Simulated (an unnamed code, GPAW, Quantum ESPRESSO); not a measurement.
# The valence band of TlCl as photoemission sees it, part 6 of 7

What would valence photoemission of TlCl look like, and what sets its shape?

unnamed code, Quantum ESPRESSO 7.5 and GPAW 26.7.0; DFT, PBE, plane-wave PAW, default files, scalar-relativistic (the session's first sound run).

So far, pressure (GPa): step 2 (the base run, PBE) 1.29; step 3 (with spin–orbit coupling, PBE spin-orbit) 1.11; step 4 (with PBEsol) -1.35; step 5 (a coarser DOS mesh, PBE) 1.29; step 6 (the same cell in Quantum ESPRESSO) 0.429.

The database entry behind the starting cell differs from later determinations by our own check (0.1 to 0.3 % short, probably kX units), so it need not match the best structure at ambient conditions.

## (9) Quantum ESPRESSO: bands

Level of this step: DFT, PBE, plane waves, ultrasoft GBRV pseudopotentials, scalar-relativistic (Quantum ESPRESSO).

The bands are solved at chosen points on the fixed potential.

The input, bands.in:

```
&control
  calculation = 'bands'
  prefix = 'pes'
  outdir = './tmp'
  pseudo_dir = './pp'
  verbosity = 'high'
/
&system
  ibrav = 0
  nat = 2
  ntyp = 2
  ecutwfc = 40.0
  ecutrho = 200.0
  occupations = 'smearing'
  nbnd = 18
  smearing = 'fd'
  degauss = 0.00147
/
&electrons
  conv_thr = 2e-09
  mixing_beta = 0.5
  electron_maxstep = 120
  diago_full_acc = .true.
/
ATOMIC_SPECIES
Tl 204.3800 tl_pbe_v1.2.uspp.F.UPF
Cl 35.4500 cl_pbe_v1.4.uspp.F.UPF
CELL_PARAMETERS angstrom
 3.834000000 0.000000000 0.000000000
 0.000000000 3.834000000 0.000000000
 0.000000000 0.000000000 3.834000000
ATOMIC_POSITIONS crystal
Tl 0.000000000 0.000000000 0.000000000
Cl 0.500000000 0.500000000 0.500000000
K_POINTS crystal
92
 0.00000000 0.00000000 0.00000000 1
 0.00000000 0.03333333 0.00000000 1
 0.00000000 0.06666667 0.00000000 1
 0.00000000 0.10000000 0.00000000 1
 0.00000000 0.13333333 0.00000000 1
 0.00000000 0.16666667 0.00000000 1
 ! [... 84 more points ...]
 0.50000000 0.50000000 0.03333333 1
 0.50000000 0.50000000 0.00000000 1
```

On the command line:

```sh
$ OMP_NUM_THREADS=1 mpirun -n 4 pw.x -nk 4 -in bands.in > bands.out
```

Output:

```text
[banner, memory and clock lines left out]
Program PWSCF v.7.5 starts

          URL

     Atomic positions and unit cell read from directory:
     ./tmp/pes.save/

     Message from routine setup:
     using ibrav=0 with symmetry is DISCOURAGED, use correct ibrav instead

     G-vector sticks info

     bravais-lattice index     =            0
     lattice parameter (alat)  =       7.2452  a.u.
     unit-cell volume          =     380.3233 (a.u.)^3
     number of atoms/cell      =            2
     number of atomic types    =            2
     number of electrons       =        20.00
     number of Kohn-Sham states=           18
     kinetic-energy cutoff     =      40.0000  Ry
     charge density cutoff     =     200.0000  Ry
     Exchange-correlation=  SLA  PW   PBX  PBC
                           (   1   4   3   4   0   0   0)

     celldm(1)=   7.245210  celldm(2)=   0.000000  celldm(3)=   0.000000
     celldm(4)=   0.000000  celldm(5)=   0.000000  celldm(6)=   0.000000

     crystal axes: (cart. coord. in units of alat)
               a(1) = (   1.000000   0.000000   0.000000 )
               a(2) = (   0.000000   1.000000   0.000000 )
               a(3) = (   0.000000   0.000000   1.000000 )

     reciprocal axes: (cart. coord. in units 2 pi/alat)
               b(1) = (  1.000000  0.000000  0.000000 )
               b(2) = (  0.000000  1.000000  0.000000 )
               b(3) = (  0.000000  0.000000  1.000000 )

     PseudoPot. # 1 for Tl read from file:
     ./pp/tl_pbe_v1.2.uspp.F.UPF
     Pseudo is Ultrasoft + core correction, Zval = 13.0
     Generated by new atomic code, or converted to UPF format
     Using radial grid of  899 points,  6 beta functions with:
                l(1) =   0
                l(2) =   0
                l(3) =   1
                l(4) =   1
                l(5) =   2
                l(6) =   2
     Q(r) pseudized with  6 coefficients,  rinner =    1.100   1.100   1.100
                                                       1.100   1.100

     PseudoPot. # 2 for Cl read from file:
     ./pp/cl_pbe_v1.4.uspp.F.UPF
     Pseudo is Ultrasoft + core correction, Zval =  7.0
     Generated by new atomic code, or converted to UPF format
     Using radial grid of  909 points,  6 beta functions with:
                l(1) =   0
                l(2) =   0
                l(3) =   1
                l(4) =   1
                l(5) =   2
                l(6) =   2
     Q(r) pseudized with  8 coefficients,  rinner =    1.300   1.300   1.300
                                                       1.300   1.300

     atomic species   valence    mass     pseudopotential
     Tl               13.00   204.38000     Tl( 1.00)
     Cl                7.00    35.45000     Cl( 1.00)

     48 Sym. Ops., with inversion, found

                                    s                        frac. trans.

      isym =  1     identity

 cryst.   s( 1) = (     1          0          0      )
                  (     0          1          0      )
                  (     0          0          1      )

 cart.    s( 1) = (  1.0000000  0.0000000  0.0000000 )
                  (  0.0000000  1.0000000  0.0000000 )
                  (  0.0000000  0.0000000  1.0000000 )

      isym =  2     180 deg rotation - cart. axis [0,0,1]

 cryst.   s( 2) = (    -1          0          0      )
                  (     0         -1          0      )
                  (     0          0          1      )

 cart.    s( 2) = ( -1.0000000  0.0000000  0.0000000 )
                  (  0.0000000 -1.0000000  0.0000000 )
                  (  0.0000000  0.0000000  1.0000000 )

      isym =  3     180 deg rotation - cart. axis [0,1,0]

 cryst.   s( 3) = (    -1          0          0      )
                  (     0          1          0      )
                  (     0          0         -1      )

 cart.    s( 3) = ( -1.0000000  0.0000000  0.0000000 )
                  (  0.0000000  1.0000000  0.0000000 )
                  (  0.0000000  0.0000000 -1.0000000 )

      isym =  4     180 deg rotation - cart. axis [1,0,0]

 cryst.   s( 4) = (     1          0          0      )
                  (     0         -1          0      )
                  (     0          0         -1      )

 cart.    s( 4) = (  1.0000000  0.0000000  0.0000000 )
                  (  0.0000000 -1.0000000  0.0000000 )
                  (  0.0000000  0.0000000 -1.0000000 )

      isym =  5     180 deg rotation - cart. axis [1,1,0]

 cryst.   s( 5) = (     0          1          0      )
[...]
cart.    s( 5) = (  0.0000000  1.0000000  0.0000000 )
[...]
isym =  6     180 deg rotation - cart. axis [1,-1,0]

 cryst.   s( 6) = (     0         -1          0      )
[...]
cart.    s( 6) = (  0.0000000 -1.0000000  0.0000000 )
[...]
isym =  7      90 deg rotation - cart. axis [0,0,-1]

 cryst.   s( 7) = (     0         -1          0      )
[...]
cart.    s( 7) = (  0.0000000  1.0000000  0.0000000 )
[...]
isym =  8      90 deg rotation - cart. axis [0,0,1]

 cryst.   s( 8) = (     0          1          0      )
[...]
cart.    s( 8) = (  0.0000000 -1.0000000  0.0000000 )
[...]
isym =  9     180 deg rotation - cart. axis [1,0,1]

 cryst.   s( 9) = (     0          0          1      )
[...]
cart.    s( 9) = (  0.0000000  0.0000000  1.0000000 )
[...]
isym = 10     180 deg rotation - cart. axis [-1,0,1]

 cryst.   s(10) = (     0          0         -1      )
[...]
cart.    s(10) = (  0.0000000  0.0000000 -1.0000000 )
[...]
isym = 11      90 deg rotation - cart. axis [0,1,0]

 cryst.   s(11) = (     0          0         -1      )
[...]
cart.    s(11) = (  0.0000000  0.0000000  1.0000000 )
[...]
isym = 12      90 deg rotation - cart. axis [0,-1,0]

 cryst.   s(12) = (     0          0          1      )
[...]
cart.    s(12) = (  0.0000000  0.0000000 -1.0000000 )
[...]
isym = 13     180 deg rotation - cart. axis [0,1,1]

 cryst.   s(13) = (    -1          0          0      )
[...]
cart.    s(13) = ( -1.0000000  0.0000000  0.0000000 )
[...]
isym = 14     180 deg rotation - cart. axis [0,1,-1]

 cryst.   s(14) = (    -1          0          0      )
[...]
cart.    s(14) = ( -1.0000000  0.0000000  0.0000000 )
[...]
isym = 15      90 deg rotation - cart. axis [-1,0,0]

 cryst.   s(15) = (     1          0          0      )
[...]
k(    8) = (   0.0000000   0.2333333   0.0000000), wk =   0.0217391
        k(    9) = (   0.0000000   0.2666667   0.0000000), wk =   0.0217391
        k(   10) = (   0.0000000   0.3000000   0.0000000), wk =   0.0217391
        k(   11) = (   0.0000000   0.3333333   0.0000000), wk =   0.0217391
        k(   12) = (   0.0000000   0.3666667   0.0000000), wk =   0.0217391
        k(   13) = (   0.0000000   0.4000000   0.0000000), wk =   0.0217391
        k(   14) = (   0.0000000   0.4333333   0.0000000), wk =   0.0217391
        k(   15) = (   0.0000000   0.4666667   0.0000000), wk =   0.0217391
        k(   16) = (   0.0000000   0.5000000   0.0000000), wk =   0.0217391
[...]
cryst. coord.
[...]
k(   85) = (   0.5000000   0.5000000   0.2333333), wk =   0.0217391
        k(   86) = (   0.5000000   0.5000000   0.2000000), wk =   0.0217391
        k(   87) = (   0.5000000   0.5000000   0.1666667), wk =   0.0217391
        k(   88) = (   0.5000000   0.5000000   0.1333333), wk =   0.0217391
        k(   89) = (   0.5000000   0.5000000   0.1000000), wk =   0.0217391
        k(   90) = (   0.5000000   0.5000000   0.0666667), wk =   0.0217391
        k(   91) = (   0.5000000   0.5000000   0.0333333), wk =   0.0217391
        k(   92) = (   0.5000000   0.5000000   0.0000000), wk =   0.0217391

     Dense  grid:    18037 G-vectors     FFT dimensions: (  36,  36,  36)

     Smooth grid:    13037 G-vectors     FFT dimensions: (  30,  30,  30)

     Check: negative core charge=   -0.000007

     The potential is recalculated from file :
     ./tmp/pes.save/charge-density

     negative rho (up, down):  6.769E-02 0.000E+00
     Starting wfcs are   13 randomized atomic wfcs +    5 random wfcs

     Band Structure Calculation
     Davidson diagonalization with overlap

     Computing kpt #:     1  of    23 on this pool

     Computing kpt #:     2  of    23 on this pool

     Computing kpt #:     3  of    23 on this pool

     Computing kpt #:     4  of    23 on this pool

     Computing kpt #:     5  of    23 on this pool

     Computing kpt #:     6  of    23 on this pool

     Computing kpt #:     7  of    23 on this pool

     Computing kpt #:     8  of    23 on this pool

     Computing kpt #:     9  of    23 on this pool

     Computing kpt #:    10  of    23 on this pool

     Computing kpt #:    11  of    23 on this pool

     Computing kpt #:    12  of    23 on this pool

     Computing kpt #:    13  of    23 on this pool

     Computing kpt #:    14  of    23 on this pool

     Computing kpt #:    15  of    23 on this pool

     Computing kpt #:    16  of    23 on this pool

     Computing kpt #:    17  of    23 on this pool

     Computing kpt #:    18  of    23 on this pool

     Computing kpt #:    19  of    23 on this pool

     Computing kpt #:    20  of    23 on this pool

     Computing kpt #:    21  of    23 on this pool

     Computing kpt #:    22  of    23 on this pool

     Computing kpt #:    23  of    23 on this pool

     ethr =  1.00E-11,  avg # of iterations = 75.5

     End of band structure calculation

          k = 0.0000 0.0000 0.0000 (  1647 PWs)   bands (ev):

    -8.3995  -4.5563  -4.5563  -4.3115  -4.3115  -4.3115   0.8199   3.8545
     3.8545   3.8545  13.1969  13.1969  13.1983  13.1983  13.1983  17.9022
    19.3047  19.3047

          k = 0.0000 0.0333 0.0000 (  1627 PWs)   bands (ev):

    -8.3969  -4.5559  -4.5540  -4.3119  -4.3119  -4.3113   0.8092   3.8589
     3.8589   3.8636  12.8312  13.1844  13.1844  13.2036  13.5274  17.9724
    19.2925  19.2925

          k = 0.0000 0.0667 0.0000 (  1631 PWs)   bands (ev):

    -8.3893  -4.5553  -4.5487  -4.3146  -4.3146  -4.3111   0.7775   3.8719
     3.8719   3.8909  12.4233  13.1430  13.1430  13.2237  13.8353  18.1706
    19.2620  19.2620

          k = 0.0000 0.1000 0.0000 (  1631 PWs)   bands (ev):

    -8.3769  -4.5545  -4.5394  -4.3192  -4.3192  -4.3104   0.7268   3.8931
     3.8931   3.9364  11.9793  13.0761  13.0761  13.2568  14.1411  18.4652
    19.2289  19.2289

          k = 0.0000 0.1333 0.0000 (  1631 PWs)   bands (ev):

    -8.3601  -4.5535  -4.5271  -4.3249  -4.3249  -4.3098   0.6600   3.9216
     3.9216   3.9999  11.5098  12.9865  12.9865  13.3028  14.4619  18.8172
    19.2091  19.2091

          k = 0.0000 0.1667 0.0000 (  1631 PWs)   bands (ev):

    -8.3397  -4.5523  -4.5121  -4.3318  -4.3318  -4.3095   0.5806   3.9566
     3.9566   4.0813  11.0262  12.8783  12.8783  13.3611  14.8097  19.1893
    19.2149  19.2149

          k = 0.0000 0.2000 0.0000 (  1631 PWs)   bands (ev):

    -8.3164  -4.5509  -4.4957  -4.3396  -4.3396  -4.3087   0.4927   3.9965
     3.9965   4.1805  10.5392  12.7565  12.7565  13.4308  15.1905  19.1823
    19.2540  19.2540

          k = 0.0000 0.2333 0.0000 (  1631 PWs)   bands (ev):

    -8.2911  -4.5498  -4.4781  -4.3477  -4.3477  -4.3082   0.4007   4.0400
     4.0400   4.2970  10.0576  12.6264  12.6264  13.5108  15.6061  18.7764
    19.2871  19.3302

          k = 0.0000 0.2667 0.0000 (  1639 PWs)   bands (ev):

[...]
19.2829  19.4445

          k = 0.0000 0.3000 0.0000 (  1642 PWs)   bands (ev):

[...]
19.2787  19.5962

          k = 0.0000 0.3333 0.0000 (  1630 PWs)   bands (ev):

[...]
19.2747  19.7840

          k = 0.0000 0.3667 0.0000 (  1626 PWs)   bands (ev):

[...]
19.2712  20.0056

          k = 0.0000 0.4000 0.0000 (  1630 PWs)   bands (ev):

[...]
19.2682  20.2581

          k = 0.0000 0.4333 0.0000 (  1630 PWs)   bands (ev):

[...]
19.2660  20.5379

          k = 0.0000 0.4667 0.0000 (  1630 PWs)   bands (ev):

[...]
k = 0.0000 0.5000 0.0000 (  1622 PWs)   bands (ev):

[...]
19.8102  20.6857

          k = 0.1667 0.5000 0.1667 (  1622 PWs)   bands (ev):

[...]
19.1233  20.5010

          k = 0.1333 0.5000 0.1333 (  1618 PWs)   bands (ev):

[...]
18.4641  20.3564

          k = 0.1000 0.5000 0.1000 (  1626 PWs)   bands (ev):

[...]
18.4873  20.2679

          k = 0.0667 0.5000 0.0667 (  1626 PWs)   bands (ev):

[...]
4.2383   5.2345   7.7421  11.6028  12.0947  14.2614  17.3813  18.5983
    18.9412  20.2691

          k = 0.0333 0.5000 0.0333 (  1638 PWs)   bands (ev):

    -8.1459  -4.5390  -4.3931  -4.3896  -4.3873  -4.3055  -0.0455   4.2351
     4.2749   5.3415   7.5372  11.8466  11.9785  14.1521  17.0519  19.0980
    19.2088  20.3658

          k = 0.0000 0.5000 0.0000 (  1622 PWs)   bands (ev):

    -8.1482  -4.5416  -4.3919  -4.3919  -4.3891  -4.3036  -0.0657   4.2874
     4.2874   5.3791   7.4624  11.9358  11.9358  14.1152  16.9341  19.2642
    19.2900  20.3991

          k = 0.5000 0.5000 0.5000 (  1640 PWs)   bands (ev):

    -7.8479  -4.4934  -4.4934  -4.4934  -4.2414  -4.2414   3.2156   3.3676
     3.3676   3.3676   7.9200   7.9200   7.9200  18.2358  18.2358  18.2358
    21.8511  21.8511

          k = 0.5000 0.5000 0.4667 (  1640 PWs)   bands (ev):

    -7.8501  -4.4921  -4.4921  -4.4915  -4.2438  -4.2414   3.1942   3.3538
[... further rows ...]
```

This step gave:

```
gap on the path              : 2.083 eV
least direct gap on the path : 2.083 eV
```

Electronic bands along the path, in eV, zero at the valence-band maximum; v1 is the highest filled band, c1 the lowest empty one:

| point | v4 | v3 | v2 | v1 | c1 | c2 | c3 |
| --- | --- | --- | --- | --- | --- | --- | --- |
| Γ | -4.56 | -1.52 | -1.52 | -1.52 | 7.82 | 7.82 | 7.82 |
| X | -5.45 | -1.09 | -1.09 | 0.00 | 2.08 | 6.56 | 6.56 |
| M | -3.37 | -2.98 | -2.98 | -1.05 | 4.89 | 4.89 | 8.42 |
| Γ | -4.56 | -1.52 | -1.52 | -1.52 | 7.82 | 7.82 | 7.82 |
| R | -2.16 | -2.01 | -2.01 | -2.01 | 2.54 | 2.54 | 2.54 |
| X | -5.45 | -1.09 | -1.09 | 0.00 | 2.08 | 6.56 | 6.56 |
| jump to R | -2.16 | -2.01 | -2.01 | -2.01 | 2.54 | 2.54 | 2.54 |
| M | -3.37 | -2.98 | -2.98 | -1.05 | 4.89 | 4.89 | 8.42 |

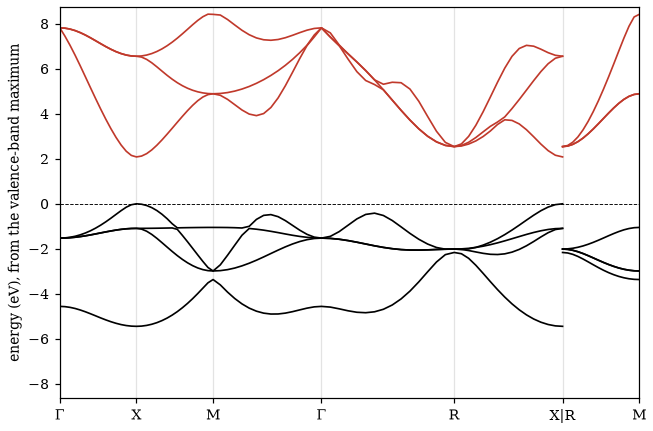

Electronic bands along the path; lines of filled and empty bands in two colours.

On this path the gap is direct, 2.08 eV, with the valence top at X and the conduction bottom at X.

[end of part 6 of 7]

[Logs are printed without paths, hosts, clocks, repeated set-up lines and the standing remarks that a program may print on its own settings, such as how far it seeks lower states.]

[Hosts, paths, dates, database ids (printed as entryN), source tags and the programs' standing remarks are cut or masked in the printed files.]

[Maps of the electrostatic potential energy from the unnamed code leave out the sawtooth potential of an applied field or a dipole correction, so their vacuum need not be flat; work functions include it.]

[Peak lists hold at most the 14 tallest peaks of each spectrum; further lines can be left out.]
